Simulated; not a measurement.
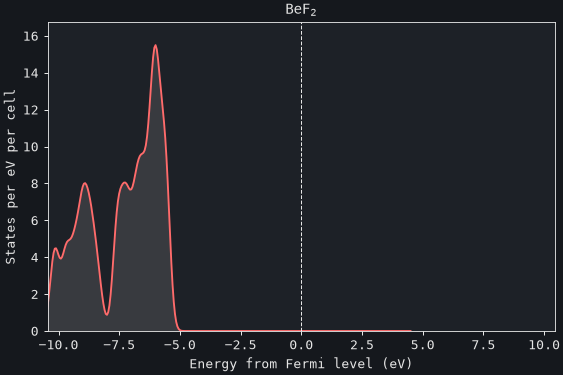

Density of states. Energies are counted from the Fermi level, put mid-gap where there is a gap. The curve is built from the levels of the k mesh with Gaussians 0.4 eV wide, which also blur the band edges.

Structure: BeF₂, space group P3_121, 9 atoms in the cell.

Level of theory: DFT, HSE06, plane waves, PAW, no spin polarisation, 6×6×4 k mesh.

Question: Metal or insulator, going by the density of states?

Answer: There is a gap; over the k points computed it is 10.91 eV (indirect; the smallest direct gap is 11.05 eV).

Question: Where is the tallest peak of the filled states in the window?

Answer: Within the window shown, the tallest peak of the filled states lies 0.5 eV under the valence-band top, at about 16 states per eV and cell.

Cost: the HSE06 single point behind this (9 atoms in its input) took 87 s on one NVIDIA H100 GPU, with 2 threads of AMD EPYC 7R13 (Zen 3). The host was shared, and the program was a development build.
